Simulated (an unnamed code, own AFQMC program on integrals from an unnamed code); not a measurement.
# H₂O₂ (singlet): AFQMC on the coupled-cluster ladder at distance O1–O2 = 2.347 Å, cc-pVDZ

Aim: compute H₂O₂ (singlet) with auxiliary-field quantum Monte Carlo on the same integrals as coupled cluster, and set the energies side by side.

Method: cc-pVDZ, frozen cores; program: unnamed code, Gaussian basis, and an in-house AFQMC program on its integrals; all values are calculated.

The runs, in order: PBE (unrestricted); r2SCAN (unrestricted); PBE0 (unrestricted); B3LYP (unrestricted); wB97M-V (unrestricted); B2PLYP (unrestricted); CCSD(T) on RHF; Phaseless AFQMC, CISD trial on RHF; Phaseless AFQMC, single-determinant trial on RHF; UHF; CCSD(T) on UHF; Phaseless AFQMC, CISD trial on UHF; Phaseless AFQMC, single-determinant trial on UHF.

4 further runs of the same task are left out: 4 that didn't finish.

### Step 1. What is computed

The geometry derives from a PBE0/def2-TZVP stationary point (not a proven minimum). One bond is set to the value named and the two fragments are kept rigid.

4 atoms, charge 0, spin multiplicity 1.

Atoms are counted from 1 here; the program's logs count them from 0.

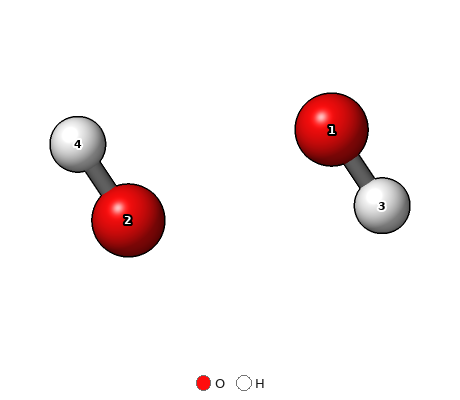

The structure; oxygen red, hydrogen white; atoms are numbered from 1 in the order of the file.

### Step 2. PBE (unrestricted)

in.yaml reads:

```yaml
crystal:
  periodic: [false, false, false]
  atoms:
    - {symbol: O, position_ang: [0.000000, -0.230059, 1.150728]}
    - {symbol: O, position_ang: [0.000000, 0.230059, -1.150728]}
    - {symbol: H, position_ang: [0.000000, 0.671580, 1.489753]}
    - {symbol: H, position_ang: [0.000000, -0.671580, -1.489753]}
basis:
  gaussian: {orbitals: cc-pVDZ}
magnetization: {spin_polarized: true, initial_magnetization: 0}
hamiltonian: {xc: {name: PBE}}
output: {orbitals: {seedname: orbitals}}
```

On the command line:

```bash
> dft run in.yaml --threads 1 --pin off --events-out ev --progress --plain --max-ram 1382MiB
```

Log:

```text
Functional definition: PBE
  name "PBE"
  cite "Perdew, Burke & Ernzerhof, Phys. Rev. Lett. 77, 3865 (1996) doi:10.1103/PhysRevLett.77.3865"
  parent pbe
  parameter kappa = 0.804
  parameter beta = 0.06672455060314922
  exchange = pbe_x(kappa = kappa, mu = beta*pi^2/3)
  correlation = pbe_c(beta = beta)
386 factors; their error is unknown
mean field evaluation 1: about -4114.6901 eV, gradient 2.5e1 eV
mean field evaluation 2: about -4112.6717 eV, gradient 3.5e1 eV
mean field evaluation 4: about -4116.9529 eV, gradient 1.5e0 eV
mean field evaluation 8: about -4115.0677 eV, gradient 6.5e0 eV
mean field evaluation 16: about -4117.0556 eV, gradient 8.3e-1 eV
mean field evaluation 32: about -4117.3726 eV, gradient 3.4e-4 eV
mean field evaluation 64: about -4117.3715 eV, gradient 6.8e-2 eV
mean field evaluation 96: about -4114.6901 eV, gradient 2.5e1 eV
mean field evaluation 128: about -4117.0016 eV, gradient 6.6e0 eV
mean field evaluation 160: about -4117.3608 eV, gradient 8.8e-4 eV
mean field evaluation 192: about -4117.2352 eV, gradient 7.6e-1 eV
mean field evaluation 224: about -4117.1645 eV, gradient 2.1e0 eV
mean field -4117.37263792 eV, -151.3106535882 hartree, gradient 1.2e-5 eV, S^2 0.850090; 21 other end points of the search recorded, 0 dependent functions left out
reference -4117.37265558 eV, -151.3106542370 hartree; 9, 9 occupied and 29, 29 virtual orbitals, 386 factors
Total energy: -4117.37265558 eV, -151.3106542370 hartree
```

Wall time 6 s (1 thread of AMD EPYC 7R13 (Zen 3), shared host).

From the report: ⟨S²⟩ of the determinant 0.850 (pure singlet: 0.00). The determinant is far from a pure spin state, so its energy mixes those of several spin states (harmless only where they are near-degenerate, as at dissociation).

### Step 3. r2SCAN (unrestricted)

in.yaml: that of step 2 with these lines changed.

```diff
@@ -10,3 +10,2 @@
 magnetization: {spin_polarized: true, initial_magnetization: 0}
-hamiltonian: {xc: {name: PBE}}
-output: {orbitals: {seedname: orbitals}}
+hamiltonian: {xc: {name: r2SCAN}}
```

Same command.

Log:

```text
Functional definition: r2SCAN
  name "r2SCAN"
  cite "Furness, Kaplan, Ning, Perdew & Sun, J. Phys. Chem. Lett. 11, 8208 (2020) doi:10.1021/acs.jpclett.0c02405"
  cite "Furness, Kaplan, Ning, Perdew & Sun, J. Phys. Chem. Lett. 11, 9248 (2020) doi:10.1021/acs.jpclett.0c03077"
  parent r2scan
  parameter k0 = 0.174
  parameter k1 = 0.065
  parameter a1 = 4.9479
  exchange = r2scan_x(k0 = k0, k1 = k1, a1 = a1)
  correlation = r2scan_c
386 factors; their error is unknown
mean field evaluation 1: about -4117.1116 eV, gradient 2.3e1 eV
mean field evaluation 2: about -4116.3213 eV, gradient 2.7e1 eV
mean field evaluation 4: about -4118.9419 eV, gradient 1.8e-1 eV
mean field evaluation 8: about -4118.9178 eV, gradient 2.2e-1 eV
mean field evaluation 16: about -4119.1796 eV, gradient 1.8e0 eV
mean field evaluation 32: about -4119.9205 eV, gradient 1.3e-1 eV
mean field evaluation 64: about -4119.9197 eV, gradient 2.4e-4 eV
mean field evaluation 96: about -4116.4817 eV, gradient 5.9e0 eV
mean field evaluation 128: about -4119.3654 eV, gradient 1.0e0 eV
mean field evaluation 160: about -4119.8545 eV, gradient 4.9e-1 eV
mean field -4119.92095445 eV, -151.4043024934 hartree, gradient 9.8e-6 eV, S^2 0.870843; 15 other end points of the search recorded, 0 dependent functions left out
reference -4119.92096000 eV, -151.4043026972 hartree; 9, 9 occupied and 29, 29 virtual orbitals, 386 factors
Total energy: -4119.92096000 eV, -151.4043026972 hartree
```

Run time: 10 s. Hardware: 1 thread of AMD EPYC 7R13 (Zen 3), shared host.

From the report: ⟨S²⟩ of the determinant 0.871 (pure singlet: 0.00). The determinant is far from a pure spin state, so its energy mixes those of several spin states (harmless only where they are near-degenerate, as at dissociation).

### Step 4. PBE0 (unrestricted)

in.yaml: that of step 3 with these lines changed.

```diff
@@ -10,2 +10,3 @@
 magnetization: {spin_polarized: true, initial_magnetization: 0}
-hamiltonian: {xc: {name: r2SCAN}}
+hamiltonian: {xc: {name: PBE0}}
+output: {orbitals: {seedname: orbitals}}
```

Same command.

Log:

```text
Functional definition: PBE0
  name "PBE0"
  cite "Adamo & Barone, J. Chem. Phys. 110, 6158 (1999) doi:10.1063/1.478522"
  cite "Perdew, Burke & Ernzerhof, Phys. Rev. Lett. 77, 3865 (1996) doi:10.1103/PhysRevLett.77.3865"
  parent pbe
  parameter a = 0.25
  parameter kappa = 0.804
  parameter beta = 0.06672455060314922
  exchange = (1 - a)*pbe_x(kappa = kappa, mu = beta*pi^2/3) + a*exact_x
  correlation = pbe_c(beta = beta)
351 factors; integrals over basis functions are off by at most 1.5e-3 eV
mean field evaluation 1: about -4114.5998 eV, gradient 2.0e1 eV
mean field evaluation 2: about -4114.5344 eV, gradient 2.1e1 eV
mean field evaluation 4: about -4116.0540 eV, gradient 2.6e-1 eV
mean field evaluation 8: about -4116.1481 eV, gradient 2.8e-2 eV
mean field evaluation 16: about -4116.4806 eV, gradient 2.1e0 eV
mean field evaluation 32: about -4117.5048 eV, gradient 2.4e-5 eV
mean field evaluation 64: about -4117.5048 eV, gradient 1.1e-3 eV
mean field evaluation 96: about -4117.5016 eV, gradient 1.0e0 eV
mean field -4117.50482341 eV, -151.3155113153 hartree, gradient 2.3e-6 eV, S^2 0.890260; 8 other end points of the search recorded, 0 dependent functions left out
reference -4117.50483708 eV, -151.3155118175 hartree; 9, 9 occupied and 29, 29 virtual orbitals, 351 factors
Total energy: -4117.50483708 eV, -151.3155118175 hartree
```

It took 2.6 s on 1 thread of AMD EPYC 7R13 (Zen 3), shared host.

From the report: ⟨S²⟩ of the determinant 0.890 (pure singlet: 0.00). The determinant is far from a pure spin state, so its energy mixes those of several spin states (harmless only where they are near-degenerate, as at dissociation).

### Step 5. B3LYP (unrestricted)

in.yaml: that of step 4 with these lines changed.

```diff
@@ -10,3 +10,2 @@
 magnetization: {spin_polarized: true, initial_magnetization: 0}
-hamiltonian: {xc: {name: PBE0}}
-output: {orbitals: {seedname: orbitals}}
+hamiltonian: {xc: {name: B3LYP}}
```

The command is unchanged.

Log:

```text
Functional definition: B3LYP
  name "B3LYP"
  cite "Stephens, Devlin, Chabalowski & Frisch, J. Phys. Chem. 98, 11623 (1994) doi:10.1021/j100096a001"
  cite "Becke, Phys. Rev. A 38, 3098 (1988) doi:10.1103/PhysRevA.38.3098"
  cite "Lee, Yang & Parr, Phys. Rev. B 37, 785 (1988) doi:10.1103/PhysRevB.37.785"
  cite "Vosko, Wilk & Nusair, Can. J. Phys. 58, 1200 (1980) doi:10.1139/p80-159"
  parameter a0 = 0.2
  parameter ax = 0.72
  parameter ac = 0.81
  exchange = (1 - a0 - ax)*slater_x + ax*b88_x + a0*exact_x
  correlation = (1 - ac)*vwn_rpa_c + ac*lyp_c
351 factors; integrals over basis functions are off by at most 1.5e-3 eV
mean field evaluation 1: about -4118.9300 eV, gradient 2.3e1 eV
mean field evaluation 2: about -4118.4727 eV, gradient 2.6e1 eV
mean field evaluation 4: about -4120.7254 eV, gradient 2.7e-1 eV
mean field evaluation 8: about -4120.8001 eV, gradient 3.0e-3 eV
mean field evaluation 16: about -4121.0789 eV, gradient 1.8e0 eV
mean field evaluation 32: about -4121.8585 eV, gradient 1.6e-5 eV
mean field evaluation 64: about -4121.8585 eV, gradient 7.5e-6 eV
mean field -4121.85850685 eV, -151.4755062307 hartree, gradient 4.5e-6 eV, S^2 0.858666; 8 other end points of the search recorded, 0 dependent functions left out
reference -4121.85863916 eV, -151.4755110930 hartree; 9, 9 occupied and 29, 29 virtual orbitals, 351 factors
Total energy: -4121.85863916 eV, -151.4755110930 hartree
```

Run time: 2.9 s. Hardware: 1 thread of AMD EPYC 7R13 (Zen 3), shared host.

From the report: ⟨S²⟩ of the determinant 0.859 (pure singlet: 0.00). The determinant is far from a pure spin state, so its energy mixes those of several spin states (harmless only where they are near-degenerate, as at dissociation).

### Step 6. wB97M-V (unrestricted)

in.yaml: that of step 5 with these lines changed.

```diff
@@ -10,2 +10,3 @@
 magnetization: {spin_polarized: true, initial_magnetization: 0}
-hamiltonian: {xc: {name: B3LYP}}
+hamiltonian: {xc: {name: wB97M-V}}
+output: {orbitals: {seedname: orbitals}}
```

Same command.

Log:

```text
Functional definition: wB97M-V
  name "wB97M-V"
  cite "Mardirossian & Head-Gordon, J. Chem. Phys. 144, 214110 (2016) doi:10.1063/1.4952647"
  cite "Becke, J. Chem. Phys. 107, 8554 (1997) doi:10.1063/1.475007"
  cite "Vydrov & Van Voorhis, J. Chem. Phys. 133, 244103 (2010) doi:10.1063/1.3521275"
  # Of w^i u^j: cxij and so on, Table III.
  parameter omega = 0.3/bohr
  parameter cx = 0.15
  parameter cx01 = 1.007
  parameter cx10 = 0.259
  parameter css00 = 0.443
  parameter css04 = -1.437
  parameter css10 = -4.535
  parameter css20 = -3.390
  parameter css43 = 4.278
  parameter cos00 = 1.000
  parameter cos10 = 1.358
  parameter cos20 = 2.924
  parameter cos21 = -8.812
  parameter cos60 = -1.390
  parameter cos61 = 9.142
  parameter b = 6.0
  parameter c = 0.01
  gx(w, u) = 1 - cx + cx01*u + cx10*w
  gss(w, u) = css00 + css04*u^4 + css10*w + css20*w^2 + css43*w^4*u^3
  gos(w, u) = cos00 + cos10*w + (cos20 + cos21*u)*w^2 + (cos60 + cos61*u)*w^6
  exchange = spin_sum(e_x_unif_sr(omega)*gx(b97_w, b97_u_x)) + cx*exact_x_sr(omega) + exact_x_lr(omega)
  correlation = spin_sum(e_c_pw_mod_same_spin*gss(b97_w, b97_u_same))
      + integral(e_c_pw_mod_opposite_spin*gos(b97_w_opposite, b97_u_opposite)) + vv10(b, c)
351 factors; integrals over basis functions are off by at most 1.5e-3 eV
90 factors; integrals over basis functions are off by at most 3.0e-5 eV
mean field evaluation 1: about -4117.7006 eV, gradient 1.8e1 eV
mean field evaluation 2: about -4118.3259 eV, gradient 1.3e1 eV
mean field evaluation 4: about -4118.9015 eV, gradient 5.8e-1 eV
mean field evaluation 8: about -4118.9554 eV, gradient 2.2e-2 eV
mean field evaluation 16: about -4118.9554 eV, gradient 7.1e-5 eV
mean field evaluation 32: about -4120.3991 eV, gradient 4.3e-6 eV
mean field evaluation 64: about -4118.9554 eV, gradient 3.4e-3 eV
mean field -4120.39909014 eV, -151.4218736557 hartree, gradient 1.8e-6 eV, S^2 0.892869; 7 other end points of the search recorded, 0 dependent functions left out
reference -4120.39911134 eV, -151.4218744348 hartree; 9, 9 occupied and 29, 29 virtual orbitals, 351 factors
Total energy: -4120.39911134 eV, -151.4218744348 hartree
```

Wall time 8 s (1 thread of AMD EPYC 7R13 (Zen 3), shared host).

From the report: ⟨S²⟩ of the determinant 0.893 (pure singlet: 0.00). The determinant is far from a pure spin state, so its energy mixes those of several spin states (harmless only where they are near-degenerate, as at dissociation).

### Step 7. B2PLYP (unrestricted)

in.yaml: that of step 6 with these lines changed.

```diff
@@ -10,3 +10,3 @@
 magnetization: {spin_polarized: true, initial_magnetization: 0}
-hamiltonian: {xc: {name: wB97M-V}}
-output: {orbitals: {seedname: orbitals}}
+hamiltonian: {xc: {name: B2PLYP}}
+correlation: {electrons: outside_noble_gas}
```

Same command.

Log:

```text
Functional definition: B2PLYP
  name "B2PLYP"
  cite "Grimme, J. Chem. Phys. 124, 034108 (2006) doi:10.1063/1.2148954"
  cite "Becke, Phys. Rev. A 38, 3098 (1988) doi:10.1103/PhysRevA.38.3098"
  cite "Lee, Yang & Parr, Phys. Rev. B 37, 785 (1988) doi:10.1103/PhysRevB.37.785"
  parameter a = 0.53
  parameter c = 0.27
  exchange = (1 - a)*b88_x + a*exact_x
  correlation = (1 - c)*lyp_c + c*(mp2_os + mp2_ss)
351 factors; integrals over basis functions are off by at most 1.5e-3 eV
mean field evaluation 1: about -4112.0404 eV, gradient 1.7e1 eV
mean field evaluation 2: about -4112.0573 eV, gradient 1.7e1 eV
mean field evaluation 4: about -4113.1476 eV, gradient 5.4e-1 eV
mean field evaluation 8: about -4113.1518 eV, gradient 1.1e-2 eV
mean field evaluation 16: about -4113.1519 eV, gradient 8.5e-6 eV
mean field evaluation 32: about -4115.7272 eV, gradient 2.4e-5 eV
mean field evaluation 64: about -4115.7272 eV, gradient 3.8e-3 eV
mean field evaluation 96: about -4115.7184 eV, gradient 6.0e-1 eV
mean field -4115.72717925 eV, -151.2501840974 hartree, gradient 2.2e-6 eV, S^2 0.944351; 10 other end points of the search recorded, 0 dependent functions left out
2 core orbitals not correlated: weight in the atoms' cores, before any rotation towards them, 1.000 or more for the frozen orbitals, at most 0.000 for the correlated occupied ones
reference -4115.72726443 eV, -151.2501872277 hartree; 7, 7 occupied and 29, 29 virtual orbitals, 351 factors
second order -9.77629010 eV of doubles, -0.00000000 eV of singles
Total energy: -4118.36686276 eV, -151.3471906770 hartree
```

It took 3 s on 1 thread of AMD EPYC 7R13 (Zen 3), shared host.

From the report: ⟨S²⟩ of the determinant 0.944 (pure singlet: 0.00). The determinant is far from a pure spin state, so its energy mixes those of several spin states (harmless only where they are near-degenerate, as at dissociation).

### Step 8. CCSD(T) on RHF

in.yaml: that of step 7 with these lines changed.

```diff
@@ -9,4 +9,3 @@
   gaussian: {orbitals: cc-pVDZ}
-magnetization: {spin_polarized: true, initial_magnetization: 0}
-hamiltonian: {xc: {name: B2PLYP}}
-correlation: {electrons: outside_noble_gas}
+magnetization: {spin_polarized: false}
+correlation: {method: ccsd_t, electrons: outside_noble_gas, hamiltonian_folder: ham}
```

Same command.

Log:

```text
Functional definition: HF
  name "HF"
  cite "Fock, Z. Phys. 61, 126 (1930) doi:10.1007/BF01340294"
  parent pbe
  exchange = exact_x
  correlation = 0
351 factors; integrals over basis functions are off by at most 1.5e-3 eV
mean field evaluation 1: about -4097.5065 eV, gradient 2.0e1 eV
mean field evaluation 2: about -4097.5075 eV, gradient 2.0e1 eV
mean field evaluation 4: about -4098.4385 eV, gradient 1.8e0 eV
mean field evaluation 8: about -4098.4515 eV, gradient 7.1e-4 eV
mean field evaluation 16: about -4098.4500 eV, gradient 3.7e-1 eV
mean field evaluation 32: about -4095.7098 eV, gradient 1.6e0 eV
mean field -4098.45146153 eV, -150.6153131811 hartree, gradient 1.4e-6 eV, S^2 0.000000; 1 other end points of the search recorded, 0 dependent functions left out; unrestricted orbitals would lower it
determinant -4098.45146153 eV, -150.6153131811 hartree, with singles and doubles -4111.53378668 eV, -151.0960797628 hartree
determinant -4095.71694011 eV, -150.5148213723 hartree, with singles and doubles -4109.54416832 eV, -151.0229626368 hartree
mean field evaluation 64: about -4098.4515 eV, gradient 1.8e-4 eV
mean field evaluation 96: about -4103.1976 eV, gradient 4.5e-1 eV
mean field evaluation 128: about -4103.0881 eV, gradient 3.9e0 eV
mean field evaluation 160: about -4103.0357 eV, gradient 8.3e-2 eV
mean field evaluation 192: about -4102.6979 eV, gradient 1.8e-3 eV
mean field evaluation 224: about -4100.5812 eV, gradient 6.9e0 eV
unrestricted determinant -4103.21620229 eV, -150.7904141745 hartree, S^2 0.9798
2 core orbitals not correlated: weight in the atoms' cores, before any rotation towards them, 1.000 or more for the frozen orbitals, at most 0.000 for the correlated occupied ones
reference -4098.45146153 eV, -150.6153131811 hartree; 7, 7 occupied and 29, 29 virtual orbitals, 351 factors
second order -12.57991635 eV of doubles, -0.00000000 eV of singles
cycle   1  -11.45071680 eV  change    -1.7e0 eV  update   1.1e-1
cycle   2  -12.08597290 eV  change   -6.4e-1 eV  update   7.4e-2
cycle   3  -12.41387016 eV  change   -3.3e-1 eV  update   5.3e-2
cycle   4  -13.15310628 eV  change   -7.4e-1 eV  update   4.0e-2
cycle   5  -13.08232979 eV  change    7.1e-2 eV  update   7.5e-3
cycle   6  -13.15473159 eV  change   -7.2e-2 eV  update   4.8e-3
cycle   7  -13.13330845 eV  change    2.1e-2 eV  update   3.1e-3
cycle   8  -13.11935746 eV  change    1.4e-2 eV  update   1.4e-3
cycle   9  -13.13265751 eV  change   -1.3e-2 eV  update   8.4e-4
cycle  10  -13.13108818 eV  change    1.6e-3 eV  update   2.8e-4
cycle  11  -13.13071428 eV  change    3.7e-4 eV  update   1.8e-4
cycle  12  -13.13107745 eV  change   -3.6e-4 eV  update   1.4e-4
cycle  13  -13.13113366 eV  change   -5.6e-5 eV  update   9.6e-5
cycle  14  -13.13123843 eV  change   -1.0e-4 eV  update   4.1e-5
cycle  15  -13.13125867 eV  change   -2.0e-5 eV  update   1.4e-5
cycle  16  -13.13125436 eV  change    4.3e-6 eV  update   4.1e-6
cycle  17  -13.13125306 eV  change    1.3e-6 eV  update   1.7e-6
perturbative correction -1.00237686 eV, -0.0368366700 hartree
WARN: these amplitudes may be one of several solutions (largest doubles amplitude 0.50, level shift 9.55 eV)
Total energy: -4112.58509145 eV, -151.1347145004 hartree
```

Wall time 1.4 s (1 thread of AMD EPYC 7R13 (Zen 3), shared host).

From the report: correlation -14.1336 eV; T1 0.027; largest double amplitude 0.50. The report flags that the cluster equations may have other roots.

This run also writes the integrals to the folder ham.

### Step 9. Phaseless AFQMC, CISD trial on RHF

It reads the integrals that the CCSD(T) run on this determinant wrote.

On the command line:

```bash
> afqmc ham --method phaseless --trial cisd --walkers 60 --populations 1 --least-time 40 --time-step 0.005 --steps-per-block 50 --equilibration-blocks 40 --max-blocks 300 --target-error 0.0009 --factor-cut 1e-05 --seed 7228 --release-times 0.24,0.51,0.99,1.62,2.4 --release-step 0.03 --release-every 4 --taylor-order 6
```

Log:

```text
orbitals 36  electrons 7 7  factors 251 of 351
reference energy -150.61531318 Eh
CCSD correlation -0.48256453 Eh in 16 cycles, weight of the determinant in the CISD state 0.7254
energy of the start -151.097878 Eh
 block  time / (1/Eh)  mean weight  energy / Eh
     1     0.250  0.9995  -151.089964
     2     0.500  1.0014  -151.098950
     3     0.750  1.0005  -151.117513
     4     1.000  0.9994  -151.116958
     5     1.250  1.0042  -151.108576
     6     1.500  1.0008  -151.125201
     7     1.750  0.9984  -151.163922
     8     2.000  1.0040  -151.166381
     9     2.250  0.9995  -151.130879
    10     2.500  0.9952  -151.120964
    17     4.250  0.9974  -151.125290
    25     6.250  0.9965  -151.115178
    33     8.250  0.9983  -151.139186
    41    10.250  1.0029  -151.137578
    49    12.250  0.9959  -151.117723
    57    14.250  0.9990  -151.122707
    65    16.250  1.0005  -151.150388
    73    18.250  1.0009  -151.116073
    81    20.250  1.0024  -151.134658
    89    22.250  0.9970  -151.119844
    97    24.250  1.0011  -151.137463
   105    26.250  0.9980  -151.106174
   113    28.250  0.9975  -151.110617
   121    30.250  0.9979  -151.158819
   129    32.250  1.0023  -151.115093
   137    34.250  0.9995  -151.122613
   145    36.250  0.9947  -151.126602
   153    38.250  1.0008  -151.112270
   161    40.250  1.0035  -151.106418
   169    42.250  1.0037  -151.119051
   177    44.250  1.0023  -151.115569
   185    46.250  0.9986  -151.099493
   193    48.250  0.9962  -151.111014
   201    50.250  0.9980  -151.166341
   209    52.250  0.9998  -151.123921
   217    54.250  1.0005  -151.114329
   225    56.250  1.0023  -151.141879
   233    58.250  0.9997  -151.099462
   241    60.250  1.0054  -151.109302
   249    62.250  1.0024  -151.129769
   257    64.250  1.0007  -151.127751
   265    66.250  1.0005  -151.130873
   273    68.250  0.9990  -151.111989
   281    70.250  1.0006  -151.109372
   289    72.250  0.9969  -151.124585
   297    74.250  1.0009  -151.118606
   305    76.250  1.0020  -151.106635
   313    78.250  1.0021  -151.140028
   321    80.250  1.0021  -151.114950
   329    82.250  0.9987  -151.100803
   337    84.250  0.9977  -151.097861
blocks merged  error / Eh  count
     1  0.001022  300
     2  0.001199  150
     4  0.001356  75
     8  0.001492  37
    16  0.001568  18
    32  0.001398  9
released: time / (1/Eh)  energy / Eh  error  mean overlap
  0.24  -151.122346  0.001568  1.0035
  0.51  -151.127225  0.001907  1.0105
  0.99  -151.127712  0.002304  1.0175
  1.62  -151.126654  0.003321  1.0436
  2.40  -151.136490  0.003617  1.0061
energy -151.121221 +/- 0.001568 Eh
```

Energy -4112.2179 ± 0.0427 eV. Caveats: constraint bias not in the error; error above the target; other roots.

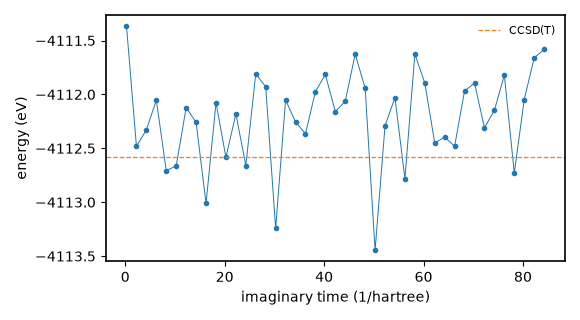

Block energies along the walk.

[end of part 1 of 2]
